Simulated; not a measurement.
## Single-point calculation, with input and output: SiC

System: SiC (Imm2, 2 atoms in the cell).
Method: DFT PBEsol, scalar-relativistic, plane waves, PAW, PAW set soft_1, no spin polarisation.

The structure derives from an entry of the Crystallography Open Database. Figures and captions count atoms from 1; the log counts them from 0 in places.

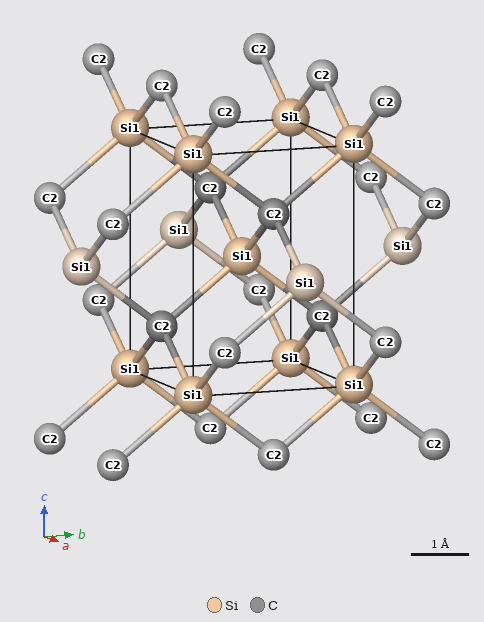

Fig. 1: The structure as given in the input (ball-and-stick view of the cell 2 times as large as that of the calculation, set on its symmetry axes, seen slightly off an axis; neighbours outside the cell are drawn fainter; atoms are numbered from 1 in the order of the input). Near neighbours in the crystal (not all of them lie inside the picture): Si has 4 C at 1.82 to 1.92 Å; C has 4 Si at 1.82 to 1.92 Å.

Input file
```yaml
crystal:
  lattice:
    - [0.0, 2.1603138951, 2.1603138951]
    - [2.1603138951, 0.0, 2.1603138951]
    - [2.1603138951, 2.1603138951, 0.0]
  atoms:
    - { symbol: Si, position: [0.0058896495, -0.0058896495, 0.0058896495] }
    - { symbol: C, position: [0.7362283902, 0.7637716098, 0.7362283902] }
basis:
  ecutwfc: 520.0
kpoints:
  mp_grid: { grid: [10, 10, 10] }
hamiltonian:
  xc: pbesol
  pseudopotentials: { kind: paw, paw: { folder: soft_1 } }
scf:
  occupations: { method: gaussian, width: 0.05 }
output:
  forces: true
  stress: true
  eigenvalues: true
  write_density: true
  write_potential: true
  elf: true
  volumetric_format: npy
```

Run on 1 thread of Arm Neoverse V2, 24 GiB of memory available, shared host.

Command:
```bash
dft run input.yaml --threads 1 --pin off --max-ram 2048MiB --backend cpu --events-out ev --progress --plain --runs-dir out
```

What the program printed
```
Warning: [file] the record states the generating functional pbe (its physics header spells it `PBE`), which answers neither for hamiltonian.xc's functional nor for the pbesol family's — results may be inconsistent (PPs are generated against a specific XC)
Warning: [file] the record states the generating functional pbe (its physics header spells it `PBE`), which answers neither for hamiltonian.xc's functional nor for the pbesol family's — results may be inconsistent (PPs are generated against a specific XC)
Engine: dft, aarch64-unknown-linux-gnu
Pseudopotentials: kind: paw
Pseudopotential: Si, paw, valence charge 4, recommended cutoff 420 eV (normal), [file]
Pseudopotential: C, paw, valence charge 4, recommended cutoff 420 eV (normal), [file]
Functional definition: PBEsol
  exchange = pbesol_x
  correlation = pbesol_c
Crystal: 2 atoms, lattice volume = 20.164 Å³
Basis set: ecut = 520 eV, 537 PW (Γ), exchange–correlation on 48×48×48 points (8 copies of the dense FFT grid, shifted against one another)
Bands: 8, of which v1, the nominal top of the filled ones, is band 4 counted from 1 (3 counted from 0)
Symmetry: 4 space group operations
Space group: Imm2 (ITA 44), of the structure as read, at distance tolerance 2.7e-5 Å
k-points: 171 of 1000 (time reversal used)
Non-local potential: Si, projectors of the file, l = 0: 2, l = 1: 2, l = 2: 1
Non-local potential: C, projectors of the file, l = 0: 2, l = 1: 2, l = 2: 1
PAW form: soft (Blöchl's): semilocal exchange-correlation on the pseudo side does not see the compensation charge
PAW frozen core: Si, regenerated for the run's functional, and the local potential with it (the file was generated under x = pbe(κ = 0.804, μ = 0.2195149727645171), c = pbe(β = 0.06672455060314922))
PAW frozen core: C, regenerated for the run's functional, and the local potential with it (the file was generated under x = pbe(κ = 0.804, μ = 0.2195149727645171), c = pbe(β = 0.06672455060314922))
PAW one-centre angular grid: Si, 110 points (default); XC on 64 Gauss nodes
PAW one-centre angular grid: C, 110 points (default); XC on 64 Gauss nodes
Initial density: superposition of atomic densities (chi_scale 0.1, normalization cell, long waves kept (reshape's long-wave potential 0.00 eV rms))
Initial wavefunctions: pseudopotential atomic-orbital guess
Functional: x = pbesol(κ = 0.804, μ = 0.12345679012345678), c = pbesol(β = 0.046)
SCF iter   1: F=—  HF=-870.150553 eV  |F-HF|=—  |Δ(HF+E_count)|=         —  Δρ=1.39e-1  dr2=4.71e0  ethr=3.10e-3  ⟨swp⟩=6.2  Hψ=11699  notcnv=0
preconditioner: auto → none  [insulator: Δε(μ)=2.766 eV  Ē_g=14.946 eV  σ=0.050 eV  W_gap=1.00  n_scr=0 (ndim 8)  ℏωp=23.4 eV  f_vac=0.000  D(μ)=0.00/eV (n_scr^D=0)  ε∞_Penn≈3.4]
SCF iter   2: F=—  HF=-868.710499 eV  |F-HF|=—  |Δ(HF+E_count)|=    1.44e0  Δρ=4.81e-2  dr2=2.82e-1  ethr=3.10e-3  ⟨swp⟩=3.1  Hψ=4732  notcnv=0
SCF iter   3: F=—  HF=-868.635149 eV  |F-HF|=—  |Δ(HF+E_count)|=   7.54e-2  Δρ=1.90e-2  dr2=3.67e-2  ethr=3.10e-3  ⟨swp⟩=2.6  Hψ=2867  notcnv=0
SCF iter   4: F=—  HF=-868.629187 eV  |F-HF|=—  |Δ(HF+E_count)|=   5.96e-3  Δρ=1.50e-3  dr2=2.56e-4  ethr=4.58e-4  ⟨swp⟩=2.0  Hψ=2050  notcnv=0
SCF iter   5: F=—  HF=-868.629270 eV  |F-HF|=—  |Δ(HF+E_count)|=   8.28e-5  Δρ=1.80e-4  dr2=2.16e-6  ethr=3.20e-6  ⟨swp⟩=2.4  Hψ=2058  notcnv=0
SCF iter   6: F=—  HF=-868.629275 eV  |F-HF|=—  |Δ(HF+E_count)|=   4.73e-6  Δρ=4.89e-5  dr2=2.57e-7  ethr=1.25e-9  ⟨swp⟩=11.0  Hψ=10889  notcnv=0
SCF iter   7: F=-868.629275 eV  HF=-868.629275 eV  |F-HF|=3.17e-9  |Δ(HF+E_count)|=   8.77e-8  Δρ=9.81e-6  dr2=8.57e-9  ethr=1.25e-9  ⟨swp⟩=8.0  Hψ=6483  notcnv=0
SCF 1 converged in 7 iterations: F = -868.629275 eV  dr2 = 8.57e-9
  greatest PAW one-centre occupation: 0.649 electrons in one spin orbital (limit 2), on the C atom at site 1 (counted from 0), in its partial waves of l = 0
```

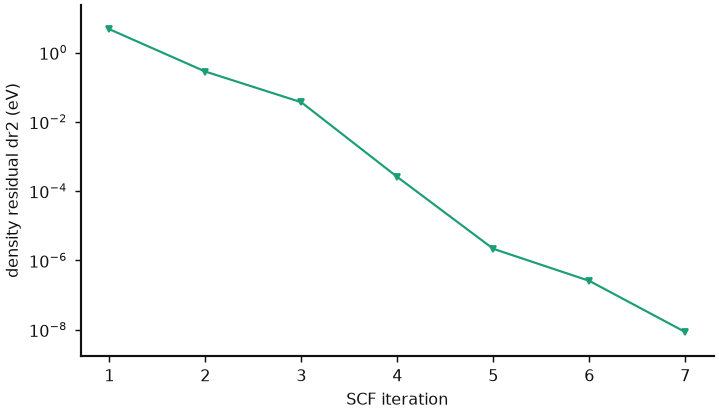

Fig. 2: Convergence of the self-consistent field: density residual dr2 against the SCF iteration. The residual falls at every step.

```
SCF converged after 7 iterations
Free energy (F): -868.629275 eV
Harris-Foulkes:  -868.629275 eV  (|F-HF|=3.17e-9)
Internal energy: -868.629275 eV  (E = F + TS)
E sigma→0 (E₀):  -868.629275 eV
Fermi energy:    10.536794 eV
--- Per-component energies (eV) ---
  E_band       = 30.114230
  E_kinetic    = 134.362248
  E_local      = -93.531763  (includes V_loc(G=0)·N_el)
  E_nonlocal   = 45.742153
  E_hartree    = 31.126471
  E_xc         = -105.273125
  E_vxc        = -109.101786  (∫ρ·V_xc dr)
  E_paw        = -594.032750  (= ΣΔE_a)
  E_vpaw       = -9.609509  (= ΣTr[D̂ρ^β])
  E_aug_tail   = 0.000012  (compensation charges beyond the density's cutoff)
  E_ewald      = -287.075181
  E_core_change = 0.052661  (= ΣΔE_core)
  E_smearing   = -0.000000  (= −TS)
  E_closure    = 0.000000  (closes the sum)
  Σ components = -868.629275   (vs F -868.629275, Δ=0.00e0)
--- Forces (eV/Å), atoms counted from 1 ---
  atom   1  Si    -0.00000000    -1.70513791    -0.00000000
  atom   2  C      0.00000000     1.70512202     0.00000000
  max |Σ_I F_I| component: 1.59e-5 eV/Å
--- Stress (GPa, compression-positive) ---
        7.270761      -0.000000      -6.714777
       -0.000000       5.738619       0.000000
       -6.714777       0.000000       7.270761
  P = ⅓ Tr σ = 6.7600 GPa (67.600 kbar)
--- Band table (eV; the first three rows and the last of 171) ---
  k-point 0: bands = ["-5.8872", "9.3226", "9.7632", "10.1268", "16.1710", "17.0367", "17.1621", "17.3471"]
  k-point 1: bands = ["-5.6864", "8.4609", "9.5191", "9.9812", "16.3672", "17.2825", "17.3443", "17.7333"]
  k-point 2: bands = ["-5.0919", "6.3968", "9.1700", "9.6521", "16.0638", "17.6060", "18.0170", "18.6699"]
  k-point 170: bands = ["-0.7151", "1.8488", "6.2549", "6.6803", "10.9595", "14.0515", "23.9478", "24.0022"]
```

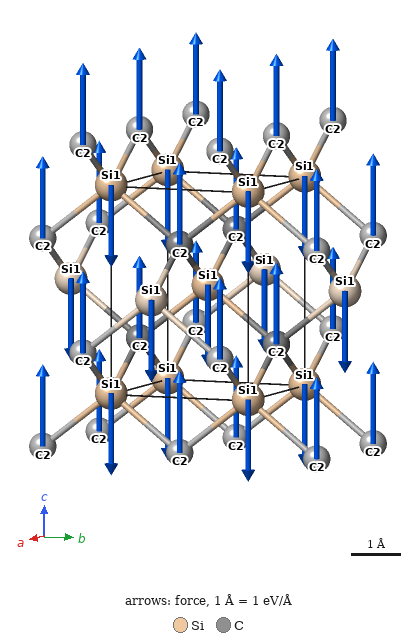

Fig. 3: Forces on the atoms as blue arrows (ball-and-stick view of the cell 2 times as large as that of the calculation, set on its symmetry axes, seen slightly off an axis; neighbours outside the cell are drawn fainter; atoms are numbered from 1 in the order of the input). The largest act on Si1 (1.71 eV/Å); C2 (1.71 eV/Å). The geometry is not a stationary point of this energy.

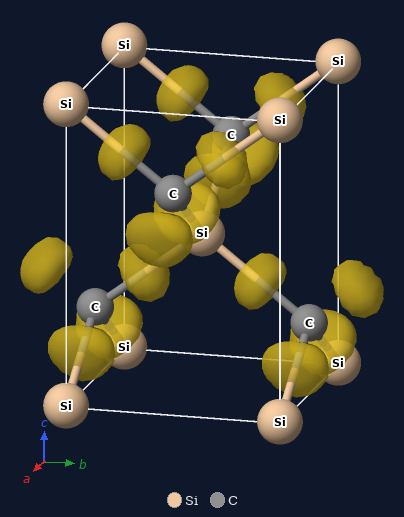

Fig. 4: Isosurface of the electron localisation function at 0.85 (yellow), seen slightly off an axis. Only the valence region is drawn (cores and ρ < 0.01 e/Å³ removed). Sticks mark near contacts. The outline is the cell set on symmetry axes. Along the contacts the grid gives the following. Si–C (1.92 Å): the ELF peaks at about 0.90 between the atoms (a covalent bond). Core electrons are frozen (PAW), so the fields are smoothed inside the atomic spheres.

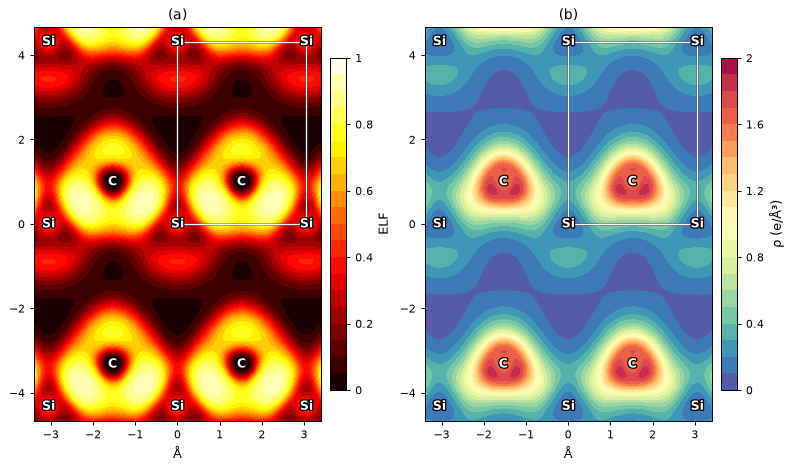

Fig. 5: (a) ELF; (b) valence charge density (pseudo) on the (010) plane of the conventional cell. The section cuts through Si and C sites. Away from the nuclei the density in this plane falls to 0.06 e/Å³ at its lowest.

Results in brief

| quantity | value |
| --- | --- |
| outcome | converged |
| space group (tolerance 0.01 Å) | Imm2 (44) |
| electrons treated | 8 |
| free energy | −868.6293 eV |
| Fermi energy | 10.537 eV |
| gap on the k-point mesh | 0.82 eV |
| pressure | 6.76 GPa |
| largest force (length of the vector) | 1.705 eV/Å |
| wall time | 5 s |
| peak memory | 0.32 GiB |

Notes

The program warns: the PAW datasets were made with another functional. The cell is under a pressure of 6.8 GPa at this level, so it is not at its equilibrium volume.
